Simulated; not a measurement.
## MgH2 (Fm-3m): relaxing the cell for a phonon run

Wanted: the relaxed cell of MgH2 (Fm-3m).

Program: an electronic-structure code. Level of theory: DFT PBEsol, scalar-relativistic, plane waves, norm-conserving pseudopotentials. Results are calculated unless marked as measured.

### 1. The structure

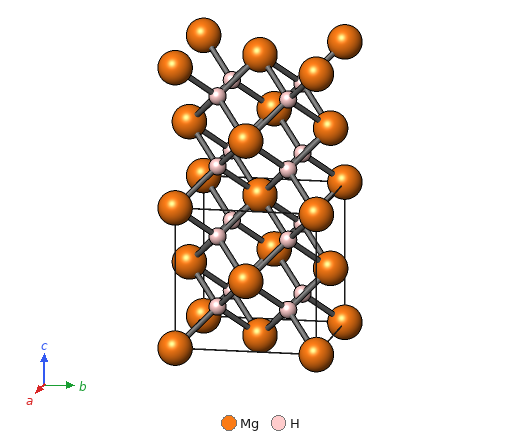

The starting structure, seen slightly off an axis (magnesium orange, hydrogen pink). 1×1×2 cells are drawn. This picture shows the conventional cell, with its axes. Some periodic images of atoms are drawn too.

### 2. A coarse first look

First a cheap look: the gap decides the mesh and the occupations, the pressure tells how far the cell has to move.

File input.yaml:

```yaml
crystal:
  lattice:
    - [0.0, 2.3810671667, 2.3810671667]
    - [2.3810671667, 0.0, 2.3810671667]
    - [2.3810671667, 2.3810671667, 0.0]
  atoms:
    - { symbol: Mg, position: [0.0, 0.0, 0.0] }
    - { symbol: H, position: [0.75, 0.75, 0.75] }
    - { symbol: H, position: [0.25, 0.25, 0.25] }
kpoints:
  mp_grid: { grid: [6, 6, 6] }
hamiltonian:
  xc: pbesol
  pseudopotentials: { kind: nc }
scf:
  occupations: { method: gaussian, width: 0.1 }
output:
  forces: true
  stress: true
  eigenvalues: true
```

Started as:

```bash
$ dft run input.yaml --threads 4 --pin off --max-ram 7168MiB --backend cpu --events-out ev --progress --plain --runs-dir out
```

Numbers of over 12 decimals in the logs are rounded to 6 here.

Log:

```text
Engine: dft, aarch64-unknown-linux-gnu
Pseudopotentials: kind: nc
Pseudopotential: Mg, nc, valence charge 10, recommended cutoff 1142.878222 eV (normal), Mg.nc.paw (PseudoDojo's, or run here from an input of PseudoDojo's: the run reads no file of this project's for it)
[...]
k-point 1: bands = ["-70.5789", "-37.5218", "-37.5178", "-37.5178", "-3.8618", "5.5504", "13.1832", "14.3301", "14.3301", "16.4711"]
  k-point 2: bands = ["-70.5782", "-37.5313", "-37.5192", "-37.5192", "-2.3722", "2.8542", "12.1683", "14.0262", "14.0262", "14.1742"]
  k-point 15: bands = ["-70.5774", "-37.5327", "-37.5269", "-37.5241", "0.5236", "2.0937", "5.8121", "7.9535", "12.8024", "16.8132"]
[key lines of the parts left out:]
SCF converged after 6 iterations
Free energy (F): -1645.334827 eV
Fermi energy:    5.611771 eV
P = ⅓ Tr σ = -0.9806 GPa (-9.806 kbar)
```

Elapsed: 0.31 s, on 4 threads of Arm Neoverse V2, shared host; peak memory 0.26 GiB.

Numbers from this step:

| Quantity | Value |
| --- | --- |
| pressure | -0.9806 GPa |
| volume per atom | 9.000 Å³ |
| gap on the k-mesh | 0 eV |

The coarse mesh shows no gap and a pressure of -1.0 GPa.

### 3. Bringing the structure to rest

The cell and atoms are relaxed, since residual forces and stress would shift the frequencies.

Edit input.yaml of step 2 so:

```diff
@@ -10,3 +10,3 @@
 kpoints:
-  mp_grid: { grid: [6, 6, 6] }
+  mp_grid: { grid: [14, 14, 14] }
 hamiltonian:
@@ -20 +20,6 @@
   eigenvalues: true
+relax:
+  adjacent_minimum: "off"
+  f_tol: 0.005
+  max_steps: 80
+  cell: { stress_tol: 0.05 }
```

Log:

```text
[...]
Crystal: 3 atoms, lattice volume = 26.999 Å³
Basis set: ecut = 1142.878222 eV, 2421 PW (Γ), exchange–correlation on 80×80×80 points (8 copies of the dense FFT grid, shifted against one another)
Bands: 10, of which v1, the nominal top of the filled ones, is band 6 counted from 1 (5 counted from 0)
Symmetry: 48 space group operations
[...]
k-points: 104 of 2744
[...]
SCF iter   1: F=—  HF=-1645.901714 eV  |F-HF|=—  |Δ(HF+E_count)|=         —  Δρ=8.26e-2  dr2=1.60e0  ethr=3.10e-3  ⟨swp⟩=5.7  Hψ=7300  notcnv=0
[...]
SCF iter   6: F=-1645.343828 eV  HF=-1645.343828 eV  |F-HF|=1.71e-9  |Δ(HF+E_count)|=   3.19e-8  Δρ=9.05e-6  dr2=1.17e-8  ethr=8.33e-10  ⟨swp⟩=5.8  Hψ=6034  notcnv=0
SCF 1 converged in 6 iterations: F = -1645.343828 eV  dr2 = 1.17e-8
relax step   1: F+E_penalty+E_count = -1645.34382812 eV  Δ(F+E_penalty+E_count) = +0.000e0 eV  max|allowed force component| = 7.529e-21 eV/Å  Δτ_max = 0.0000 Å  P = -1.187 GPa  Ω = 26.999 Å³  (6 SCF iters, dr2 threshold 1.00e-7 eV, accepted)
Crystal: 3 atoms, lattice volume = 26.347 Å³
Basis set: ecut = 1142.878222 eV, 2277 PW (Γ), exchange–correlation on 80×80×80 points (8 copies of the dense FFT grid, shifted against one another)
[...]
iter 1 solved again at ethr=9.34e-6 eV; its pass at ethr=3.10e-3 eV (dr2=1.12e-3 eV) is discarded
[...]
SCF iter   4: F=-1645.345826 eV  HF=-1645.345826 eV  |F-HF|=1.27e-9  |Δ(HF+E_count)|=   4.72e-7  Δρ=6.46e-6  dr2=1.15e-8  ethr=2.50e-9  ⟨swp⟩=6.8  Hψ=5664  notcnv=0
SCF 2 converged in 4 iterations: F = -1645.345826 eV  dr2 = 1.15e-8
relax step   2: F+E_penalty+E_count = -1645.34582598 eV  Δ(F+E_penalty+E_count) = -1.998e-3 eV  max|allowed force component| = 6.325e-20 eV/Å  Δτ_max = 0.0000 Å  P = +0.277 GPa  Ω = 26.347 Å³  energy of the carried Pulay correction = +9.717e-5 eV  (4 SCF iters, dr2 threshold 3.00e-7 eV, accepted)
Crystal: 3 atoms, lattice volume = 26.468 Å³
[...]
SCF iter   3: F=-1645.345910 eV  HF=-1645.345910 eV  |F-HF|=1.20e-8  |Δ(HF+E_count)|=   8.78e-7  Δρ=1.02e-5  dr2=2.74e-8  ethr=1.60e-9  ⟨swp⟩=4.8  Hψ=5097  notcnv=0
SCF 3 converged in 3 iterations: F = -1645.345910 eV  dr2 = 2.74e-8
relax step   3: F+E_penalty+E_count = -1645.34590966 eV  Δ(F+E_penalty+E_count) = -8.368e-5 eV  max|allowed force component| = 5.195e-20 eV/Å  Δτ_max = 0.0000 Å  P = -0.006 GPa  Ω = 26.468 Å³  energy of the carried Pulay correction = +7.897e-5 eV  (3 SCF iters, dr2 threshold 1.92e-7 eV, accepted)
[...]
SCF iter   4: F=-1645.345850 eV  HF=-1645.345850 eV  |F-HF|=1.82e-12  |Δ(HF+E_count)|=  4.02e-11  Δρ=2.49e-7  dr2=8.28e-13  ethr=1.00e-12  ⟨swp⟩=6.6  Hψ=4856  notcnv=0
SCF 4 converged in 4 iterations: F = -1645.345850 eV  dr2 = 8.28e-13
relax step   4: F+E_penalty+E_count = -1645.34585006 eV  Δ(F+E_penalty+E_count) = +5.960e-5 eV  max|allowed force component| = 8.207e-20 eV/Å  Δτ_max = 0.0000 Å  P = -0.016 GPa  Ω = 26.468 Å³  stress off target by 1.63e-2 GPa  SCF on the basis re-selected at this cell (its energy is not comparable with the rows above)  (4 SCF iters)
basis re-selected at this cell: Δ(F+E_penalty+E_count) = +5.960e-5 eV, ΔP = -0.010 GPa vs the last step (what re-selecting the basis moved, of the pressure what is left beyond the Pulay correction that the steps carried, after the strain that the cell walked since its last selection, with what the two solves' SCF thresholds leave and, on support functions, any second-order correction that the steps lacked; it is no m [...]
SCF converged after 4 iterations
Free energy (F): -1645.345850 eV
[...]
Internal energy: -1645.344613 eV  (E = F + TS)
E sigma→0 (E₀):  -1645.345231 eV
Entropy (-TS):   -0.001237 eV (-0.412 meV/atom)
Fermi energy:    5.730837 eV
[...]
--- Stress (GPa, compression-positive) ---
       -0.016343       0.000000       0.000000
        0.000000      -0.016343       0.000000
        0.000000       0.000000      -0.016343
  P = ⅓ Tr σ = -0.0163 GPa (-0.163 kbar)
--- Band table (eV; the first three rows and the last of 104) ---
[...]
--- Relaxed structure (3 steps of the walk, 3 accepted, 1 SCFs on fresh bases) ---
  F+E_penalty+E_count = -1645.34585006 eV   max|allowed force component| = 8.207e-20 eV/Å   (the final SCF, on the basis selected at the relaxed cell)
  cell:  # Å, volume = 26.4680 Å³
    - [0, 2.365360, 2.365360]
    - [2.365360, 0, 2.365360]
    - [2.365360, 2.365360, 0]
  atoms:
    - { symbol: Mg, position: [0, 0, 0] }
    - { symbol: H, position: [0.750000, 0.750000, 0.750000] }
    - { symbol: H, position: [0.25, 0.25, 0.25] }
```

Elapsed: 5.8 s, on 4 threads; peak memory 0.4 GiB.

Step by step:

```
step  energy less that of the first step (eV)  largest force component (eV/Å)  pressure (GPa)  volume (Å³)
   1                                   0.0000                          0.0000           -1.19        27.00
   2                                  -0.0020                          0.0000            0.28        26.35
   3                                  -0.0021                          0.0000           -0.01        26.47
  4*                                  -0.0020                          0.0000           -0.02        26.47
```

Relaxation steps marked * repeat the geometry before them on a plane-wave basis chosen anew for their cell, so energy and pressure can jump there.

Forces are held to the 48 operations that the run works with; a distortion that breaks them can't arise in this run.

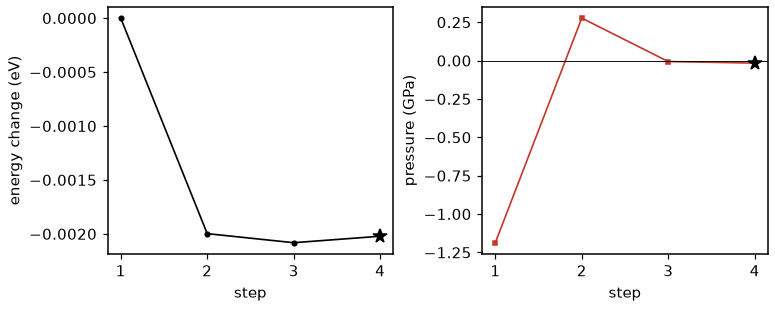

Energy and pressure along the relaxation. Stars mark steps on a basis chosen anew.

```
conventional cell, symmetrised  before  after  change
                         a (Å)   4.762  4.731  -0.7 %
                         b (Å)   4.762  4.731  -0.7 %
                         c (Å)   4.762  4.731  -0.7 %
              volume (Å³/atom)    9.00   8.82  -2.0 %
```

The relaxed structure:

```xyz
3
Lattice="0.0000 2.3654 2.3654 2.3654 0.0000 2.3654 2.3654 2.3654 0.0000" Properties=species:S:1:pos:R:3 pbc="T T T"
Mg    0.0000    0.0000    0.0000
H     3.5480    3.5480    3.5480
H     1.1827    1.1827    1.1827
```

Numbers from this step:

- pressure: -0.01634 GPa
- volume per atom: 8.823 Å³

In this step the volume went from 9.00 to 8.82 Å³/atom.

### 4. Relaxing to small forces for the phonons

Phonons need a cell at rest on their own settings, so the relaxation is repeated with tight tolerances on forces and stress on the k mesh and occupations of the first response run.

File input.yaml:

```yaml
crystal:
  lattice:
    - [0.0, 2.3653602496, 2.3653602496]
    - [2.3653602496, 0.0, 2.3653602496]
    - [2.3653602496, 2.3653602496, 0.0]
  atoms:
    - { symbol: Mg, position: [0.0, 0.0, 0.0] }
    - { symbol: H, position: [0.75, 0.75, 0.75] }
    - { symbol: H, position: [0.25, 0.25, 0.25] }
kpoints:
  mp_grid: { grid: [16, 16, 16] }
hamiltonian:
  xc: pbesol
  pseudopotentials: { kind: nc }
scf:
  occupations: { method: methfessel_paxton, width: 0.15 }
output:
  forces: true
  stress: true
  eigenvalues: true
relax:
  adjacent_minimum: "off"
  f_tol: 0.001
  max_steps: 60
  cell: { stress_tol: 0.01 }
```

Log:

```text
[...]
Crystal: 3 atoms, lattice volume = 26.468 Å³
Basis set: ecut = 1142.878222 eV, 2277 PW (Γ), exchange–correlation on 80×80×80 points (8 copies of the dense FFT grid, shifted against one another)
Bands: 10, of which v1, the nominal top of the filled ones, is band 6 counted from 1 (5 counted from 0)
Symmetry: 48 space group operations
[...]
k-points: 145 of 4096
[...]
--- Band table (eV; the first three rows and the last of 145) ---
[...]
--- Relaxed structure (3 steps of the walk, 3 accepted, 1 SCFs on fresh bases) ---
[...]
cell:  # Å, volume = 26.4384 Å³
    - [0, 2.364477, 2.364477]
    - [2.364477, 0, 2.364477]
    - [2.364477, 2.364477, 0]
  atoms:
    - { symbol: Mg, position: [0, 0, 0] }
    - { symbol: H, position: [0.75, 0.75, 0.75] }
    - { symbol: H, position: [0.25, 0.25, 0.25] }
[key lines of the parts left out:]
SCF converged after 4 iterations
Free energy (F): -1645.344858 eV
Fermi energy:    5.747622 eV
P = ⅓ Tr σ = -0.0008 GPa (-0.008 kbar)
```

Wall time 7.8 s (4 threads); peak memory 0.44 GiB.

Little changed from the start: no atom moved by 0.005 Å and no cell edge by 0.1 %.

This step gave:

```
pressure        : -8.18e-4 GPa
volume per atom : 8.813 Å³
```

The forces vanish by symmetry and the pressure is -0.001 GPa, within the tolerances set. The cell now holds 8.81 Å³/atom.

### 5. What came out

```
space group after relaxation (within 0.01 Å) : Fm-3m
lattice constant a                           : 4.729 Å
lattice constant b                           : 4.729 Å
lattice constant c                           : 4.729 Å
volume per atom                              : 8.81 Å³
```

The forces vanish by symmetry and the pressure is -0.001 GPa, within the tolerances set. The cell now holds 8.81 Å³/atom. The relaxation keeps the symmetry of its start, so it says nothing on stability against lower symmetry.

[Logs are printed without paths, hosts, clocks, repeated set-up lines and the standing remarks that a program may print on its own settings, such as how far it seeks lower states.]

[Hosts, paths, dates, database ids (printed as entryN), source tags and the programs' standing remarks are cut or masked in the printed files.]
